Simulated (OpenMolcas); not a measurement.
**IBr (iodine monobromide): APF/def2-SVP (core potential)**

Aim: the vertical ionisation energy of IBr (iodine monobromide) at APF/def2-SVP (core potential), from 2 runs. 

The results are computed with OpenMolcas 26.06.

**The experiment to reproduce.**

NIST CCCBDB quotes, for the gas: dipole moment 0.74 D.

The runs below are set against these values where they give the same quantity.

### Step 1. Starting point

IBr has 2 atoms, charge 0, and is taken as a singlet. SMILES: `BrI`. Geometry: relaxed at PBE0-D4/def2-TZVP.

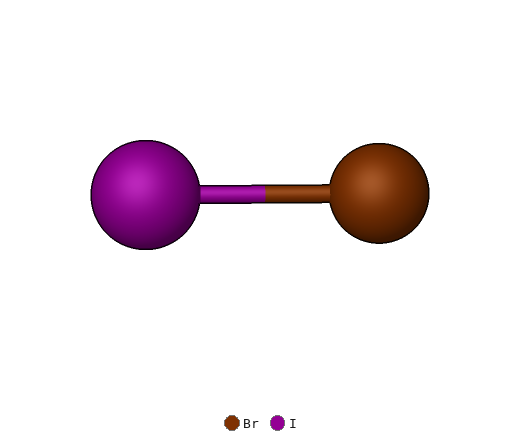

The structure, seen from a chosen angle (bromine brown, iodine purple).

### Step 2. The energy at APF/def2-SVP (core potential)

input.xyz

```xyz
2

Br     0.000000     0.000000    -0.002890
I      0.000000     0.000000     2.460860
```

job.input

```
* BrI Kohn-Sham DFT
>>> EXPORT MOLCAS_PRINT=2

&GATEWAY
  BasLib=$CurrDir
  Coord=input.xyz
  Basis=def2-SVP
  Group=NoSym

&SEWARD

&SCF
  KSDFT=HYB_GGA_XC_APF
  PrOrbitals=1 1
```

The basis set def2-SVP is read from a file made from the Basis Set Exchange's data (not shown).

Launch:

```sh
$ export MOLCAS_MEM=1860
$ pymolcas job.input > job.log
```

The program printed:

```text
--- Start Module: gateway ---
[...]
--- Stop Module: gateway /rc=_RC_ALL_IS_WELL_ ---
--- Start Module: seward ---
[...]
      Basis functions           58
--- Stop Module: seward /rc=_RC_ALL_IS_WELL_ ---
--- Start Module: scf ---
[...]
       Convergence after  12 Iterations
[...]
::    Total KS-DFT energy                           -2871.4373041087
[...]
      Total spin, S                                     0.0000000000
[...]
      Total electronic charge=   60.000000
      Total            charge=   -0.000000
[...]
      Dipole Moment (debye):
      Origin of the operator (angstrom)=    0.0000    0.0000    1.5162
                   X=  3.1344E-15               Y= -2.5227E-15               Z=  8.1808E-01           Total=  8.1808E-01
      Quadrupole Moment (debye*angstrom):
[...]
--- Stop Module: scf /rc=_RC_ALL_IS_WELL_ ---
[...]
```

Run time: 3.3 s. Hardware: 1 thread of Arm Neoverse V1, shared host; peak memory 0.39 GiB.

### Step 3. The doublet cation, same level

input.xyz is that of step 2.

job.inp

```
&GATEWAY
BasLib=$CurrDir
Coord=input.xyz
Basis=def2-SVP
Group=NoSym
&SEWARD
&SCF
UHF
Charge=1
Spin=2
KSDFT=HYB_GGA_XC_APF
PrOrbitals=1 1
```

The basis set def2-SVP is read from a file made from the Basis Set Exchange's data (not shown).

Launch:

```sh
$ export MOLCAS_MEM=1860
$ pymolcas job.inp > job.log
```

The program printed:

```text
--- Start Module: gateway ---
[...]
--- Stop Module: gateway /rc=_RC_ALL_IS_WELL_ ---
--- Start Module: seward ---
[...]
      Basis functions           58
--- Stop Module: seward /rc=_RC_ALL_IS_WELL_ ---
--- Start Module: scf ---
[...]
       Convergence after  23 Iterations
[...]
::    Total KS-DFT energy                           -2871.0698421024
[...]
      Total spin, S                                     0.5010187593
[...]
      Total electronic charge=   59.000000
      Total            charge=    1.000000
[...]
      Dipole Moment (debye):
      Origin of the operator (angstrom)=    0.0000    0.0000    1.5162
                   X= -1.8244E-15               Y=  7.4411E-16               Z=  8.1832E-01           Total=  8.1832E-01
      Center of Charge (angstrom)
[...]
--- Stop Module: scf /rc=_RC_ALL_IS_WELL_ ---
[...]
```

It took 6 s on 1 thread of Arm Neoverse V1, shared host; peak memory 0.39 GiB.

### Step 4. Results

At APF/def2-SVP (core potential):

| quantity | value |
| --- | --- |
| singlet IBr: total energy | -2871.43730 Eh |
| singlet IBr: dipole moment | 0.82 D |
| singlet IBr: HOMO energy | -7.51 eV |
| singlet IBr: LUMO energy | -3.66 eV |
| singlet IBr: HOMO–LUMO gap | 3.85 eV |
| doublet cation: total energy | -2871.06984 Eh |
| doublet cation: HOMO energy (highest over α and β) | -14.17 eV |
| doublet cation: LUMO energy (lowest over α and β) | -12.48 eV |
| doublet cation: ⟨S²⟩ | 0.752 |
| vertical ionisation energy (to the doublet cation) | 9.999 eV |

What this shows: The vertical ionisation energy comes to 10.00 eV (231 kcal/mol). −ε(HOMO) before ionisation, 7.51 eV, is 2.49 eV below this ionisation energy. At APF/def2-SVP: Experiment gives 0.74 D for the dipole moment (NIST CCCBDB), so the computed value is 0.08 D (11 %) too high.
